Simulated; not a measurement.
# ScTlCl4: a trial structure relaxed, part 3 of 3

Aim: relax a trial structure of ScTlCl4 and see where it ends.

DFT PBE, scalar-relativistic, plane waves, PAW. The steps go on from the part before.

## (5) Relaxation repeated from the relaxed cell

input.yaml reads:

```yaml
crystal:
  lattice:
    - [0.0, 4.2358935664, 4.2358935664]
    - [4.2358935664, 0.0, 4.2358935664]
    - [4.2358935664, 4.2358935664, 0.0]
  atoms:
    - { symbol: Sc, position: [0.0, 0.0, 0.0], spin: 0.82 }
    - { symbol: Tl, position: [0.75, 0.75, 0.75] }
    - { symbol: Cl, position: [0.8770283192, 0.3743238936, 0.3743238936], spin: 0.14 }
    - { symbol: Cl, position: [0.3743238936, 0.3743238936, 0.3743238936], spin: 0.14 }
    - { symbol: Cl, position: [0.3743238936, 0.8770283192, 0.3743238936], spin: 0.14 }
    - { symbol: Cl, position: [0.3743238936, 0.3743238936, 0.8770283192], spin: 0.14 }
basis:
  ecutwfc: 420
kpoints:
  mp_grid: { grid: [8, 8, 8] }
hamiltonian:
  xc: pbe
scf:
  occupations: { method: gaussian, width: 0.1 }
output:
  forces: true
  stress: true
  eigenvalues: true
  populations: true
  write_density: true
  write_potential: true
  elf: true
  volumetric_format: npy
magnetization:
  spin_polarized: true
relax:
  adjacent_minimum: "off"
  f_tol: 0.01
  max_steps: 80
  cell: { stress_tol: 0.05 }
```

On the command line:

```bash
> dft run input.yaml --threads 1 --pin off --max-ram 2048MiB --backend cpu --events-out ev --progress --plain --runs-dir out
```

Standard output, shortened:

```text
Warning: RAYON_NUM_THREADS=1 ignored (pool sized by the plan → 1); use --threads N
[...]
Pseudopotentials: kind: paw
Pseudopotential: Sc, paw, valence charge 11, recommended cutoff 420 eV (normal), Sc.paw
Pseudopotential: Tl, paw, valence charge 13, recommended cutoff 420 eV (normal), Tl.paw
Pseudopotential: Cl, paw, valence charge 7, recommended cutoff 420 eV (normal), Cl.paw
Functional definition: PBE
[...]
Crystal: 6 atoms, lattice volume = 152.008 Å³
[...]
    - { symbol: Cl, position: [0.37432389360000007, 0.8770283192, 0.37432389359999996] }
    - { symbol: Cl, position: [0.37432389360000007, 0.37432389360000007, 0.8770283192] }
--- Löwdin populations: 6 sites ---
  site symbol       q [e]    m [muB]
     0     Sc      9.7972     0.8577
     1     Tl     12.8596     0.0703
     2     Cl      7.2911     0.1316
     3     Cl      7.2911     0.1316
     4     Cl      7.2911     0.1316
     5     Cl      7.2911     0.1316
  spilling = 0.003435 (of n_electrons = 52.000000)
```

Wall time 84 s (1 thread of Arm Neoverse V1, shared host); peak memory 0.56 GiB.

Step by step:

| step | energy from step 1 (eV/cell) | largest force component (eV/Å) | pressure (GPa) | volume (Å³) |
| --- | --- | --- | --- | --- |
| 1 | 0.0000 | 0.0000 | -0.02 | 152.01 |
| 2 | 0.0000 | 0.0000 | -0.02 | 152.01 |

Step 1 is the start. Step 2 repeats the geometry before it on a plane-wave basis chosen anew for that cell, so its energy need not be comparable with the rows above.

Lengths and angles in the start's conventional setting:

|  | before | after | change |
| --- | --- | --- | --- |
| a (Å) | 8.472 | 8.472 | 0.0 % |
| b (Å) | 8.472 | 8.472 | 0.0 % |
| c (Å) | 8.472 | 8.472 | 0.0 % |
| volume (Å³/atom) | 25.33 | 25.33 | 0.0 % |
| shortest distance (Å) | 2.979 | 2.979 | 0.0 % |
| space group (0.01 Å) | F-43m | F-43m | same |

The run keeps the 24 symmetry operations of the start, so it could not have lowered the symmetry.

Site by site:

```
atom  moment in the atom's sphere (μB)  Löwdin electrons
 Sc1                              0.75              9.80
 Tl2                              0.04             12.86
 Cl3                              0.13              7.29
 Cl4                              0.13              7.29
 Cl5                              0.13              7.29
 Cl6                              0.13              7.29
```

The Löwdin counts miss 0.18 of the 52 electrons, which the atomic orbitals do not span, so they are no charges.

The maps below are laid out on this run's own conventional cell (a, b, c = 8.472, 8.472, 8.472 Å).

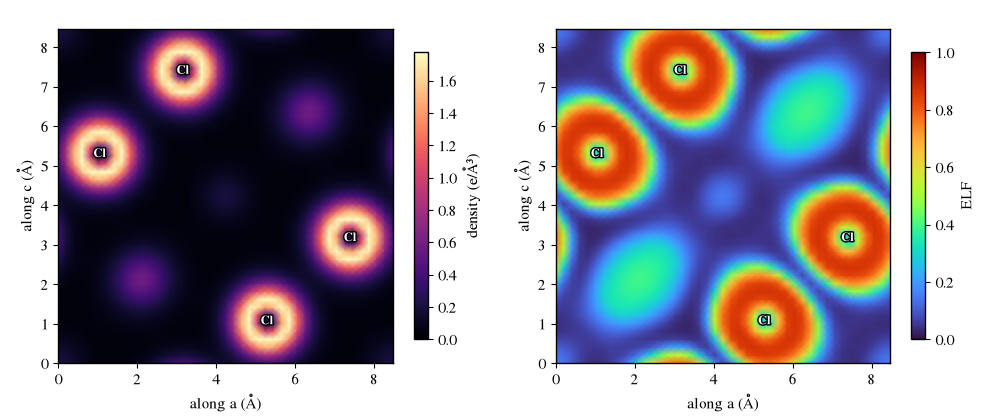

Density (left) and ELF (right) in a lattice plane of the grid's cell (edges 8.47 and 8.47 Å, at 0.126 of the third edge), which holds Cl. Only atoms in the plane are labelled. Both are smooth fields of the valence electrons: close to the nuclei they are not physical.

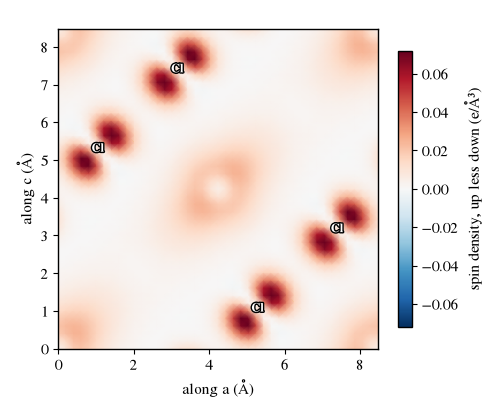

Spin density in a lattice plane of the grid's cell (edges 8.47 and 8.47 Å, at 0.126 of the third edge), which holds Cl.

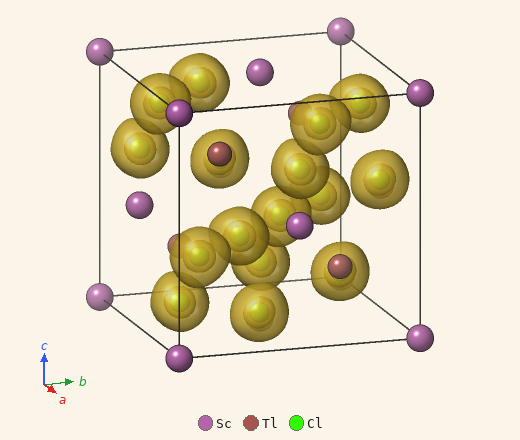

Surface of ELF = 0.82, drawn in one cell.

Outside the cores ELF peaks at 0.88 in the shell around Cl, 0.7 Å from Cl.

## (6) A further run, with the input changed

Changes to input.yaml since step 5:

```diff
@@ -18,19 +18,12 @@
   xc: pbe
+  pseudopotentials: { kind: nc }
 scf:
   occupations: { method: gaussian, width: 0.1 }
+  max_iter: 100
 output:
   forces: true
+  eigenvalues: true
   stress: true
-  eigenvalues: true
-  populations: true
-  write_density: true
-  write_potential: true
-  elf: true
-  volumetric_format: npy
 magnetization:
   spin_polarized: true
-relax:
-  adjacent_minimum: "off"
-  f_tol: 0.01
-  max_steps: 80
-  cell: { stress_tol: 0.05 }
+  spin_orbit: true
```

On the command line:

```bash
> dft run input.yaml --threads 1 --pin off --max-ram 2048MiB --backend cpu --events-out ev --progress --plain --runs-dir out
```

Standard output:

```text
Error: 2 input errors — fix all and re-run
  1. inconsistent input (magnetization.spin_orbit, magnetization.noncollinear): true requires noncollinear: true — spin–orbit coupling acts on 2-spinor wavefunctions; set both flags
  2. inconsistent input (magnetization.spin_orbit, hamiltonian.pseudopotentials.kind): true requires a fully-relativistic hamiltonian.pseudopotentials.kind (nc_fr or paw_fr), or kind: all_electron without datasets and paw, which then solves Dirac's equation on LAPW. paw_fr resolves this project's PAW files (source: dft) by j as it reads them
```

It took 0.02 s on 1 thread of Arm Neoverse V1, shared host; peak memory 0.031 GiB.

## (7) What went wrong

Nothing was computed: the input was turned down at the start. The line that matters: «2 input errors — fix all and re-run 1. inconsistent input (magnetization.spin_orbit, magnetization.noncollinear): true requires noncollinear: true — spin–orbit coupling acts on 2-spinor wavefunctions; set both flags»

In the input, magnetization.spin_orbit is true. Spin-orbit coupling needs two-component spinors and fully relativistic potentials, and the input doesn't provide both.

Fix: delete magnetization.spin_orbit (the default then holds).

## (8) Results

The summary covers parts 1 to 3. Changes of volume or cell count from the first structure of part 1.

| quantity | value |
| --- | --- |
| symmetry at the end (tolerance 0.05 Å) | space group F-43m (No. 216) |
| conventional cell | a = 8.472 Å, b = 8.472 Å, c = 8.472 Å, α = 90.00°, β = 90.00°, γ = 90.00° |
| volume | 25.33 Å³/atom |
| energy over the elements (uncorrected; H, N, O, F and Cl as molecules) | -0.16 eV/atom |
| gap on the mesh | none (metal) |
| total moment | 1.47 μB/cell |

**Reading.** The space group F-43m (No. 216) is kept, and the volume per atom shrinks by 7.9 % from the first guess. A negative formation energy is needed for stability but isn't enough; other structures and compounds were not set against it here. No finished test with a distortion of lower symmetry is shown, so the end may be a saddle point. Unless an input says otherwise, spin-orbit coupling is left out for Tl. Other magnetic orders were not searched.
